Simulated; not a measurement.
# Charge state 0 of K_Zn in ZnS (F-43m)

One charge state (0) of a substitutional impurity in ZnS (F-43m), run in a cell of 54 host atoms with 1 Zn taken out and 1 K put in.

Calculated with an electronic-structure code; plane-wave PAW DFT, r2SCAN; relaxation and single points of a defect supercell.

**1. The structure**

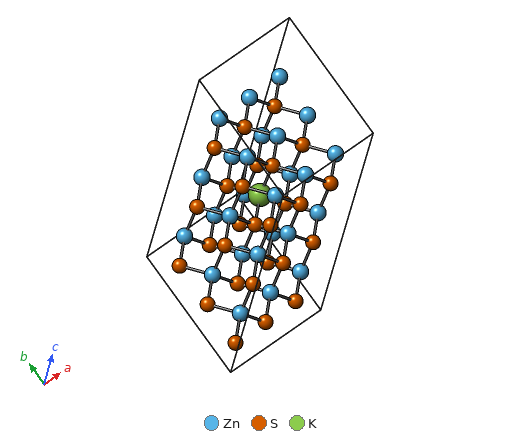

The starting structure, seen from a free direction (zinc blue, sulfur orange, potassium green).

The cell holds 54 atoms: 26 Zn, 27 S and 1 K. Cell: a = 11.435 Å, b = 11.435 Å, c = 11.435 Å, α = 60.0°, β = 60.0°, γ = 60.0°. It derives from ZnS (space group F-43m). Nearest the centre at fractional (0.667, 0.333, 0.667): K47 at 0.00 Å, S22 at 2.33 Å, S40 at 2.33 Å, S24 at 2.33 Å, S28 at 2.33 Å, Zn11 at 3.81 Å, Zn51 at 3.81 Å, Zn43 at 3.81 Å.

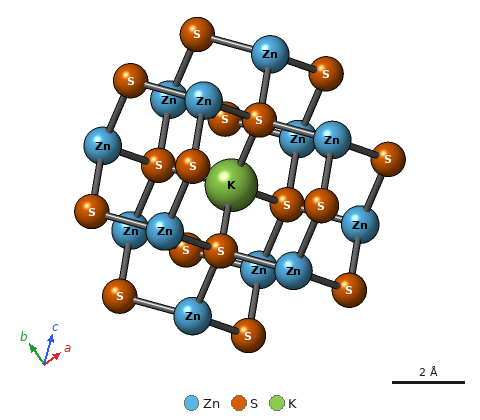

The atoms within 5 Å of the centre.

The host's dielectric constants go in as inputs: 6.09 for the electrons alone, 9.21 with the ions, computed on the host (DFPT, PBEsol, on the r2SCAN cell), and a cell off the functional's own equilibrium shifts the ionic part.

The cell's shortest repeat is 11.4 Å.

Spin is on, and the cell's moment is fixed at 1 μB.

**2. Relaxing the atoms, r2SCAN**

Each atom starts 0.05 Å or so off its site in a random direction: a symmetric start keeps its symmetry, and would miss off-centre moves and Jahn–Teller distortions. Forces are taken at one point at (¼, ¼, ¼). The electron count is odd, so at least one spin is unpaired; this run locks the moment at 1 μB.

A first try with fixed occupations did not converge (111 cycles in all, 8.3 min). This run has a Fermi–Dirac width of 0.01 eV.

q0_M1.relax_smeared/input.yaml reads:

```yaml
crystal:
  lattice:
    - [0.0, 8.08548368, 8.08548368]
    - [8.08548368, 0.0, 8.08548368]
    - [8.08548368, 8.08548368, 0.0]
  atoms:
    - { symbol: Zn, position: [0.0, 0.0, 0.0] }
    - { symbol: S, position: [0.25, 0.25, 0.25] }
    - { symbol: Zn, position: [0.0, 0.0, 0.33333333] }
    - { symbol: S, position: [0.25, 0.25, 0.58333333] }
    - { symbol: Zn, position: [0.0, 0.0, 0.66666667] }
    - { symbol: S, position: [0.25, 0.25, 0.91666667] }
    - { symbol: Zn, position: [0.0, 0.33333333, 0.0] }
    - { symbol: S, position: [0.25, 0.58333333, 0.25] }
    - { symbol: Zn, position: [0.0, 0.33333333, 0.33333333] }
    - { symbol: S, position: [0.25, 0.58333333, 0.58333333] }
    - { symbol: Zn, position: [0.0, 0.33333333, 0.66666667] }
    - { symbol: S, position: [0.25, 0.58333333, 0.91666667] }
    - { symbol: Zn, position: [0.0, 0.66666667, 0.0] }
    - { symbol: S, position: [0.25, 0.91666667, 0.25] }
    - { symbol: Zn, position: [0.0, 0.66666667, 0.33333333] }
    - { symbol: S, position: [0.25, 0.91666667, 0.58333333] }
    - { symbol: Zn, position: [0.0, 0.66666667, 0.66666667] }
    - { symbol: S, position: [0.25, 0.91666667, 0.91666667] }
    - { symbol: Zn, position: [0.33333333, 0.0, 0.0] }
    - { symbol: S, position: [0.58333333, 0.25, 0.25] }
    - { symbol: Zn, position: [0.33333333, 0.0, 0.33333333] }
    - { symbol: S, position: [0.58333333, 0.25, 0.58333333] }
    - { symbol: Zn, position: [0.33333333, 0.0, 0.66666667] }
    - { symbol: S, position: [0.58333333, 0.25, 0.91666667] }
    - { symbol: Zn, position: [0.33333333, 0.33333333, 0.0] }
    - { symbol: S, position: [0.58333333, 0.58333333, 0.25] }
    - { symbol: Zn, position: [0.33333333, 0.33333333, 0.33333333] }
    - { symbol: S, position: [0.58333333, 0.58333333, 0.58333333] }
    - { symbol: Zn, position: [0.33333333, 0.33333333, 0.66666667] }
    - { symbol: S, position: [0.58333333, 0.58333333, 0.91666667] }
    - { symbol: Zn, position: [0.33333333, 0.66666667, 0.0] }
    - { symbol: S, position: [0.58333333, 0.91666667, 0.25] }
    - { symbol: Zn, position: [0.33333333, 0.66666667, 0.33333333] }
    - { symbol: S, position: [0.58333333, 0.91666667, 0.58333333] }
    - { symbol: Zn, position: [0.33333333, 0.66666667, 0.66666667] }
    - { symbol: S, position: [0.58333333, 0.91666667, 0.91666667] }
    - { symbol: Zn, position: [0.66666667, 0.0, 0.0] }
    - { symbol: S, position: [0.91666667, 0.25, 0.25] }
    - { symbol: Zn, position: [0.66666667, 0.0, 0.33333333] }
    - { symbol: S, position: [0.91666667, 0.25, 0.58333333] }
    - { symbol: Zn, position: [0.66666667, 0.0, 0.66666667] }
    - { symbol: S, position: [0.91666667, 0.25, 0.91666667] }
    - { symbol: Zn, position: [0.66666667, 0.33333333, 0.0] }
    - { symbol: S, position: [0.91666667, 0.58333333, 0.25] }
    - { symbol: Zn, position: [0.66666667, 0.33333333, 0.33333333] }
    - { symbol: S, position: [0.91666667, 0.58333333, 0.58333333] }
    - { symbol: K, position: [0.66666667, 0.33333333, 0.66666667] }
    - { symbol: S, position: [0.91666667, 0.58333333, 0.91666667] }
    - { symbol: Zn, position: [0.66666667, 0.66666667, 0.0] }
    - { symbol: S, position: [0.91666667, 0.91666667, 0.25] }
    - { symbol: Zn, position: [0.66666667, 0.66666667, 0.33333333] }
    - { symbol: S, position: [0.91666667, 0.91666667, 0.58333333] }
    - { symbol: Zn, position: [0.66666667, 0.66666667, 0.66666667] }
    - { symbol: S, position: [0.91666667, 0.91666667, 0.91666667] }
  host:
    repeats: [3, 3, 3]
    atoms:
      - { symbol: Zn, position: [0.0, 0.0, 0.0] }
      - { symbol: S, position: [0.75, 0.75, 0.75] }
basis:
  ecutwfc: 500
  xc_grid: 2
hamiltonian:
  xc: r2scan
  pseudopotentials: { kind: paw, paw: { folder: soft_1 } }
kpoints:
  mp_grid: { grid: [1, 1, 1], shift: [0.25, 0.25, 0.25] }
magnetization:
  spin_polarized: true
  initial_magnetization: 1
  spin_locking: { lock_magnetization: hard }
scf:
  occupations: { method: fermi_dirac, width: 0.01 }
  max_iter: 80
output:
  forces: true
  charged_corrections:
    epsilon: 6.09
    static_epsilon: 9.21
    defect_position: [0.666667, 0.333333, 0.666667]
relax:
  f_tol: 0.02
  max_steps: 80
  random_displacement: { amplitude: 0.05, seed: 3008 }
checkpoint:
  write: "../q0_M1.relax_smeared.run"
  compress: false
  write_wavefunctions: true
  write_every: 100000
```

Run with:

```console
> dft run input.yaml --threads 4 --pin off --max-ram 15073MiB --backend cpu --events-out ev --progress --plain --runs-dir out
```

Numbers of over 12 decimals in the logs are rounded to 6 here.

Output:

```text
[... repeated set-up lines and file paths are left out, and long positions are rounded to six places ...]
Warning: This run holds its total moment fixed (magnetization.spin_locking.lock_magnetization: hard) and mixes its density by anderson or broyden (scf.mixing.algorithm, typed or taken by auto). [...]
Engine: dft, aarch64-unknown-linux-gnu
Pseudopotentials: kind: paw
Pseudopotential: Zn, paw, valence charge 12, recommended cutoff 500 eV (meta_gga), soft_1/Zn.paw
Pseudopotential: S, paw, valence charge 6, recommended cutoff 500 eV (meta_gga), soft_1/S.paw
Pseudopotential: K, paw, valence charge 9, recommended cutoff 500 eV (meta_gga), soft_1/K.paw
Functional definition: r2SCAN
  parameter k0 = 0.174
  parameter k1 = 0.065
  parameter a1 = 4.9479
  exchange = r2scan_x(k0 = k0, k1 = k1, a1 = a1)
  correlation = r2scan_c
Crystal: 54 atoms, lattice volume = 1057.178 Å³
Basis set: ecut = 500 eV, 26813 PW (Γ), exchange–correlation on 180×180×180 points (8 copies of the dense FFT grid, shifted against one another)
Bands: 296, of which v1, the nominal top of the filled ones, is band 242 counted from 1 (241 counted from 0)
Symmetry: 1 space group operations
k-points: 1
Non-local potential: Zn, projectors of the file, l = 0: 2, l = 1: 2, l = 2: 3, l = 3: 1
Non-local potential: S, projectors of the file, l = 0: 2, l = 1: 2, l = 2: 1
Non-local potential: K, projectors of the file, l = 0: 3, l = 1: 2, l = 2: 2
PAW form: soft (Blöchl's): semilocal exchange-correlation on the pseudo side does not see the compensation charge
PAW frozen core: Zn, regenerated for the run's functional (the file was generated under x = pbe(κ = 0.804, μ = 0.219515), c = pbe(β = 0.066725))
PAW frozen core: S, regenerated for the run's functional (the file was generated under x = pbe(κ = 0.804, μ = 0.219515), c = pbe(β = 0.066725))
PAW frozen core: K, regenerated for the run's functional (the file was generated under x = pbe(κ = 0.804, μ = 0.219515), c = pbe(β = 0.066725))
PAW one-centre angular grid: Zn, 590 points (default); XC on 160 Gauss nodes
PAW one-centre angular grid: S, 302 points (default); XC on 160 Gauss nodes
PAW one-centre angular grid: K, 302 points (default); XC on 160 Gauss nodes
Initial density: superposition of atomic densities (chi_scale 0.1, normalization cell, long waves kept (reshape's long-wave potential 0.07 eV rms))
Starting moments: Σ|m| = 1 μB on 54 of 54 sites
Initial wavefunctions: pseudopotential atomic-orbital guess
Functional: x = r2scan, c = r2scan; τ floored in thin density (d = 2e-4 eV/Å³)
SCF iter   1: F=—  HF=-112515.456355 eV  |F-HF|=—  |Δ(HF+E_count)|=         —  Δρ=2.75e-2 (↑2.63e-2 ↓2.75e-2)  dr2=2.93e1  dr2_τ=1.74e-1  dr2_m=1.34e-2  M=1.000 μB ∫|m|=1.019 μB  β_m=1.20  ethr=3.10e-3  ⟨swp⟩=8.0  Hψ=3044  notcnv=0  defer=42
preconditioner: auto → Kerker (q_TF=auto, 2.394 Å⁻¹)  [metal: Δε(μ)=0.006 eV  Ē_g=11.691 eV  σ=0.010 eV  W_gap=0.14  n_scr=258 (ndim 8)  ℏωp=25.0 eV  f_vac=0.000  D(μ)=49.07/eV (n_scr^D=410)]
spin=Collinear: Kerker preconditioning applied to the charge; magnetization (m = ρ↑ − ρ↓) channel mixes plain (no charge-response kernel on spin).
SCF iter   2: F=—  HF=-112513.129133 eV  |F-HF|=—  |Δ(HF+E_count)|=    2.33e0  Δρ=1.70e-2 (↑1.70e-2 ↓1.67e-2)  dr2=1.71e1  dr2_τ=1.48e-2  dr2_m=7.44e-4  M=1.000 μB ∫|m|=1.119 μB  β_m=1.20  ethr=3.10e-3  ⟨swp⟩=3.0  Hψ=1046  notcnv=0  defer=98  κ⁻¹=1.0e0(r=1)
SCF iter   3: F=—  HF=-112511.303042 eV  |F-HF|=—  |Δ(HF+E_count)|=    1.83e0  Δρ=5.89e-3 (↑5.89e-3 ↓5.73e-3)  dr2=5.40e0  dr2_τ=4.51e-3  dr2_m=2.63e-3  M=1.000 μB ∫|m|=1.170 μB  β_m=1.20  ethr=3.10e-3  ⟨swp⟩=5.0  Hψ=997  notcnv=0  defer=98  κ⁻¹=4.0e-2(r=2)
SCF iter   4: F=—  HF=-112510.604215 eV  |F-HF|=—  |Δ(HF+E_count)|=   6.99e-1  Δρ=5.18e-3 (↑4.02e-3 ↓5.18e-3)  dr2=1.30e0  dr2_τ=8.21e-3  dr2_m=1.31e-2  M=1.000 μB ∫|m|=1.142 μB  β_m=1.20  ethr=1.12e-3  ⟨swp⟩=3.0  Hψ=1188  notcnv=0  defer=94  κ⁻¹=1.3e-2(r=3)
SCF iter   5: F=—  HF=-112510.583634 eV  |F-HF|=—  |Δ(HF+E_count)|=   2.06e-2  Δρ=4.17e-3 (↑2.98e-3 ↓4.17e-3)  dr2=7.98e-1  dr2_τ=3.85e-3  dr2_m=1.29e-2  M=1.000 μB ∫|m|=1.181 μB  β_m=1.20  ethr=2.68e-4  ⟨swp⟩=2.0  Hψ=965  notcnv=0  defer=94  κ⁻¹=1.1e-2(r=4)
SCF iter   6: F=—  HF=-112510.544712 eV  |F-HF|=—  |Δ(HF+E_count)|=   3.89e-2  Δρ=2.85e-3 (↑2.33e-3 ↓2.85e-3)  dr2=6.43e-1  dr2_τ=1.30e-3  dr2_m=2.04e-3  M=1.000 μB ∫|m|=1.182 μB  β_m=1.20  ethr=1.65e-4  ⟨swp⟩=3.5  Hψ=995  notcnv=0  defer=94  κ⁻¹=3.0e-3(r=5)
SCF iter   7: F=—  HF=-112510.464907 eV  |F-HF|=—  |Δ(HF+E_count)|=   7.98e-2  Δρ=1.58e-3 (↑1.58e-3 ↓1.27e-3)  dr2=2.99e-1  dr2_τ=6.19e-4  dr2_m=1.79e-3  M=1.000 μB ∫|m|=1.171 μB  β_m=1.20  ethr=1.33e-4  ⟨swp⟩=4.0  Hψ=1095  notcnv=0  defer=94  κ⁻¹=1.3e-3(r=6)
SCF iter   8: F=—  HF=-112510.439440 eV  |F-HF|=—  |Δ(HF+E_count)|=   2.55e-2  Δρ=2.87e-3 (↑9.45e-4 ↓2.87e-3)  dr2=2.88e-1  dr2_τ=2.34e-3  dr2_m=1.96e-2  M=1.000 μB ∫|m|=1.161 μB  β_m=1.20  ethr=6.19e-5  ⟨swp⟩=5.0  Hψ=1108  notcnv=0  defer=92  κ⁻¹=9.2e-4(r=7)
SCF iter   9: F=—  HF=-112510.448613 eV  |F-HF|=—  |Δ(HF+E_count)|=   9.17e-3  Δρ=3.49e-3 (↑8.97e-4 ↓3.49e-3)  dr2=3.81e-1  dr2_τ=2.87e-3  dr2_m=2.48e-2  M=1.000 μB ∫|m|=1.167 μB  β_m=1.20  ethr=5.97e-5  ⟨swp⟩=2.0  Hψ=748  notcnv=0  defer=92  κ⁻¹=4.5e-4(r=8)
SCF iter  10: F=—  HF=-112510.449173 eV  |F-HF|=—  |Δ(HF+E_count)|=   5.60e-4  Δρ=3.47e-3 (↑8.88e-4 ↓3.47e-3)  dr2=3.79e-1  dr2_τ=2.85e-3  dr2_m=2.44e-2  M=1.000 μB ∫|m|=1.166 μB  β_m=1.20  ethr=5.97e-5  ⟨swp⟩=1.0  Hψ=500  notcnv=0  defer=92  κ⁻¹=6.4e-6(r=8)
SCF iter  11: F=—  HF=-112510.447557 eV  |F-HF|=—  |Δ(HF+E_count)|=   1.62e-3  Δρ=3.13e-3 (↑8.85e-4 ↓3.13e-3)  dr2=3.29e-1  dr2_τ=2.47e-3  dr2_m=1.94e-2  M=1.000 μB ∫|m|=1.162 μB  β_m=1.20  ethr=5.97e-5  ⟨swp⟩=1.0  Hψ=500  notcnv=0  defer=92  κ⁻¹=8.1e-6(r=8)
SCF iter  12: F=—  HF=-112510.435001 eV  |F-HF|=—  |Δ(HF+E_count)|=   1.26e-2  Δρ=1.58e-3 (↑8.93e-4 ↓1.58e-3)  dr2=1.06e-1  dr2_τ=7.45e-4  dr2_m=4.80e-3  M=1.000 μB ∫|m|=1.142 μB  β_m=1.20  ethr=5.97e-5  ⟨swp⟩=5.0  Hψ=1017  notcnv=0  defer=92  κ⁻¹=2.5e-5(r=8)
SCF iter  13: F=—  HF=-112510.436416 eV  |F-HF|=—  |Δ(HF+E_count)|=   1.42e-3  Δρ=1.89e-3 (↑7.80e-4 ↓1.89e-3)  dr2=1.13e-1  dr2_τ=8.95e-4  dr2_m=6.96e-3  M=1.000 μB ∫|m|=1.147 μB  β_m=1.20  ethr=2.19e-5  ⟨swp⟩=5.5  Hψ=1116  notcnv=0  defer=90  κ⁻¹=3.0e-5(r=8)
SCF iter  14: F=—  HF=-112510.434926 eV  |F-HF|=—  |Δ(HF+E_count)|=   1.49e-3  Δρ=9.27e-4 (↑5.08e-4 ↓9.27e-4)  dr2=3.40e-2  dr2_τ=1.83e-4  dr2_m=1.38e-3  M=1.000 μB ∫|m|=1.143 μB  β_m=1.20  ethr=2.19e-5  ⟨swp⟩=5.0  Hψ=782  notcnv=0  defer=90  κ⁻¹=3.9e-5(r=8)
[...]
relax step   4: F+E_penalty+E_count = -112514.97597123 eV  Δ(F+E_penalty+E_count) = -2.344e-1 eV  max|allowed force component| = 1.343e-1 eV/Å  Δτ_max = 0.2000 Å  (15 SCF iters, dr2 threshold 2.01e-5 eV, accepted)
relax step   5: F+E_penalty+E_count = -112515.04098852 eV  Δ(F+E_penalty+E_count) = -6.502e-2 eV  max|allowed force component| = 1.182e-1 eV/Å  Δτ_max = 0.2000 Å  (16 SCF iters, dr2 threshold 1.17e-6 eV, accepted)
relax step   6: F+E_penalty+E_count = -112515.10641938 eV  Δ(F+E_penalty+E_count) = -6.543e-2 eV  max|allowed force component| = 1.642e-1 eV/Å  Δτ_max = 0.1952 Å  (14 SCF iters, dr2 threshold 9.04e-7 eV, accepted)
relax step   7: F+E_penalty+E_count = -112515.15981587 eV  Δ(F+E_penalty+E_count) = -5.340e-2 eV  max|allowed force component| = 8.776e-2 eV/Å  Δτ_max = 0.1965 Å  (11 SCF iters, dr2 threshold 2.09e-5 eV, accepted)
relax step   8: F+E_penalty+E_count = -112515.16815268 eV  Δ(F+E_penalty+E_count) = -8.337e-3 eV  max|allowed force component| = 1.101e-1 eV/Å  Δτ_max = 0.1537 Å  (11 SCF iters, dr2 threshold 2.20e-6 eV, accepted)
relax step   9: F+E_penalty+E_count = -112515.18237209 eV  Δ(F+E_penalty+E_count) = -1.422e-2 eV  max|allowed force component| = 5.902e-2 eV/Å  Δτ_max = 0.1257 Å  (11 SCF iters, dr2 threshold 3.47e-6 eV, accepted)
relax step  10: F+E_penalty+E_count = -112515.18333212 eV  Δ(F+E_penalty+E_count) = -9.600e-4 eV  max|allowed force component| = 4.301e-2 eV/Å  Δτ_max = 0.0238 Å  (10 SCF iters, dr2 threshold 1.00e-6 eV, accepted)
relax step  11: F+E_penalty+E_count = -112515.18456970 eV  Δ(F+E_penalty+E_count) = -1.238e-3 eV  max|allowed force component| = 7.718e-3 eV/Å  Δτ_max = 0.0120 Å  (9 SCF iters, dr2 threshold 5.31e-7 eV, accepted)
iter 1 solved again at ethr=3.07e-11 eV; its pass at ethr=3.10e-3 eV (dr2=1.48e-7 eV) is discarded
SCF iter   1: F=—  HF=-112515.184570 eV  |F-HF|=—  |Δ(HF+E_count)|=         —  Δρ=2.12e-6 (↑1.98e-6 ↓2.12e-6)  dr2=1.48e-7  dr2_τ=1.08e-9  dr2_m=1.80e-9  M=1.000 μB ∫|m|=1.176 μB  β_m=1.20  ethr=3.07e-11  ⟨swp⟩=1.0  Hψ=1648  notcnv=0  defer=100
SCF iter   2: F=-112515.184570 eV  HF=-112515.184570 eV  |F-HF|=1.75e-9  |Δ(HF+E_count)|=   1.82e-8  Δρ=1.52e-6 (↑1.45e-6 ↓1.52e-6)  dr2=8.96e-8  dr2_τ=5.01e-10  dr2_m=1.16e-10  M=1.000 μB ∫|m|=1.176 μB  ethr=2.07e-11  ⟨swp⟩=2.0  Hψ=2008  notcnv=0
SCF 12 converged in 2 iterations: F = -112515.184570 eV  dr2 = 8.96e-8
relax step  12: F+E_penalty+E_count = -112515.18456972 eV  Δ(F+E_penalty+E_count) = -1.982e-8 eV  max|allowed force component| = 7.726e-3 eV/Å  Δτ_max = 0.0000 Å  (2 SCF iters, accepted)
NSCF: frozen V_eff on 1 k-points
the band table was solved once a step of the walk had ended and its energy, with any forces and stress, was formed, with the checks that follow a solve (2447 applications of the Hamiltonian). They found nothing against the state; [...]
iter 1 solved again at ethr=1.85e-11 eV; its pass at ethr=3.10e-3 eV (dr2=8.95e-8 eV) is discarded
SCF iter   1: F=—  HF=-112515.184570 eV  |F-HF|=—  |Δ(HF+E_count)|=         —  Δρ=1.52e-6 (↑1.45e-6 ↓1.52e-6)  dr2=8.95e-8  dr2_τ=5.01e-10  dr2_m=1.19e-10  M=1.000 μB ∫|m|=1.176 μB  β_m=1.20  ethr=1.85e-11  ⟨swp⟩=1.0  Hψ=1648  notcnv=0
SCF iter   2: F=-112515.184570 eV  HF=-112515.184570 eV  |F-HF|=6.69e-9  |Δ(HF+E_count)|=   9.49e-9  Δρ=1.10e-6 (↑1.10e-6 ↓1.07e-6)  dr2=4.77e-8  dr2_τ=2.76e-10  dr2_m=2.29e-11  M=1.000 μB ∫|m|=1.176 μB  ethr=1.85e-11  ⟨swp⟩=3.0  Hψ=1537  notcnv=0
SCF 13 converged in 2 iterations: F = -112515.184570 eV  dr2 = 4.77e-8
NSCF: frozen V_eff on 1 k-points
the band table was solved once a step of the walk had ended and its energy, with any forces and stress, was formed, with the checks that follow a solve (1814 applications of the Hamiltonian). They found nothing against the state; [...]
SCF converged after 2 iterations
Stability not checked: this state was not tested for a lower state beside it, because the mixer in use, unlike msr1, does not test its closes by its own steps (another_mixer; see scf.mixing.algorithm and scf.lower_state_search)
Magnetization: 1.0000 μB (242.0000 up, 241.0000 down)
Absolute magnetization: 1.1793 μB (∫|ρ↑−ρ↓|, with the PAW one-centre terms)
Spin contamination: 0.0045 ħ² per cell (⟨S²⟩ above its minimum at these occupations)
Per-site moments (μB) at R_I (Å): [(5.730429351192187e-5, 0.962565), (0.00792658, 0.946458), (3.189722574591983e-5, 0.961986), [... 51 left out ...]
Free energy (F): -112515.184570 eV
Harris-Foulkes:  -112515.184570 eV  (|F-HF|=6.69e-9)
Internal energy: -112515.184570 eV  (E = F + TS)
E sigma→0 (E₀):  -112515.184570 eV
Fermi energy:    6.030008 (↑ 7.256856, ↓ 6.010708) eV
--- Per-component energies (eV) ---
  E_band       = -102.431955
  E_kinetic    = 6928.385114
  E_local      = -59922.055523  (includes V_loc(G=0)·N_el)
  E_nonlocal   = 22427.489175
  E_hartree    = 22925.354871
  E_xc         = -4226.829447
  E_vxc        = -3936.191446  (∫ρ·V_xc dr)
  E_paw        = -67273.054736  (= ΣΔE_a)
  E_vpaw       = -11643.430343  (= ΣTr[D̂ρ^β])
  E_aug_tail   = 0.001867  (compensation charges beyond the density's cutoff)
  E_vtau       = 192.660202  (kinetic-family band-sum trace: ∫τ·v_τ [+ j·A + Jᵃ·Aᵃ] dr)
  E_ewald      = -33366.567965
  E_core_change = -7.907925  (= ΣΔE_core)
  E_smearing   = -0.000000  (= −TS)
  E_closure    = 0.000000  (closes the sum)
  Σ components = -112515.184570   (vs F -112515.184570, Δ=0.00e0)
--- Forces (eV/Å), atoms counted from 1 ---
  atom   1  Zn     0.00031317    -0.00044052     0.00014040
  atom   2  S      0.00092107    -0.00077547    -0.00137240
  [... 8 atoms left out ...]
  atom  11  Zn     0.00439984    -0.00009023    -0.00105219
  [... 10 atoms left out ...]
  atom  22  S      0.00157943     0.00268641    -0.00113511
  [... 1 atom left out ...]
  atom  24  S     -0.00291733    -0.00355660     0.00304188
  atom  25  Zn    -0.00083098     0.00012311     0.00207776
  [... 2 atoms left out ...]
  atom  28  S      0.00379078    -0.00181027    -0.00516772
  [... 6 atoms left out ...]
  atom  35  Zn     0.00146224     0.00040306    -0.00022464
  [... 4 atoms left out ...]
  atom  40  S     -0.00319150     0.00294671    -0.00230916
  [... 2 atoms left out ...]
  atom  43  Zn    -0.00170929    -0.00236790     0.00129296
  [... 3 atoms left out ...]
  atom  47  K      0.00045084     0.00080897    -0.00771142
  [... 5 atoms left out ...]
  atom  53  Zn    -0.00066645     0.00232915    -0.00184826
  [... 1 atom left out ...]
  max |Σ_I F_I| component: 1.08e-3 eV/Å
--- Band table (eV) ---
  k-point 0 ↑: bands = ["-24.0088", "-8.1140", "-7.8843", "-7.7589", [... 288 left out ...] "12.9222", "12.9561", "13.0069", "13.0415"]
  k-point 0 ↓: bands = ["-23.9770", "-8.0439", "-7.6929", "-7.6761", [... 288 left out ...] "12.9428", "12.9608", "13.0290", "13.0478"]
--- Relaxed structure (12 steps of the walk, 12 accepted, 0 SCFs on fresh bases) ---
  F+E_penalty+E_count = -112515.18456972 eV   max|allowed force component| = 7.726e-3 eV/Å
  atoms:
    - { symbol: Zn, position: [-9.117909940207754e-5, -0.005190, 0.000959] }
    - { symbol: S, position: [0.261050, 0.250438, 0.240057] }
    [... 8 atoms left out ...]
    - { symbol: Zn, position: [0.017132, 0.320490, 0.669888] }
    [... 10 atoms left out ...]
    - { symbol: S, position: [0.587201, 0.252798, 0.582358] }
    [... 1 atom left out ...]
    - { symbol: S, position: [0.584812, 0.250384, 0.915343] }
    - { symbol: Zn, position: [0.342191, 0.329018, -0.007178] }
    [... 2 atoms left out ...]
    - { symbol: S, position: [0.538497, 0.662964, 0.565953] }
    [... 6 atoms left out ...]
    - { symbol: Zn, position: [0.309583, 0.663830, 0.679012] }
    [... 4 atoms left out ...]
    - { symbol: S, position: [0.997214, 0.204101, 0.566046] }
    [... 2 atoms left out ...]
    - { symbol: Zn, position: [0.663998, 0.329582, -3.1922216950863724e-5] }
    [... 3 atoms left out ...]
    - { symbol: K, position: [0.720372, 0.386089, 0.617741] }
    [... 5 atoms left out ...]
    - { symbol: Zn, position: [0.654900, 0.682758, 0.669920] }
    [... 1 atom left out ...]
```

It took 17 min on 4 threads of Arm Neoverse V1, shared host; peak memory 4.9 GiB; 69 min of CPU time.

(Part 1 of 2 ends here.)

[Logs are printed without paths, hosts, clocks, repeated set-up lines and the standing remarks that a program may print on its own settings, such as how far it seeks lower states.]

[Hosts, paths, dates, database ids (printed as entryN), source tags and the programs' standing remarks are cut or masked in the printed files.]

[A defect's name tells the site on which it was built; relaxed atoms can leave that site.]

[For some hosts the program warned that the k-mesh of the response run may be too coarse for force constants and the static dielectric constant; such warnings are not shown here.]
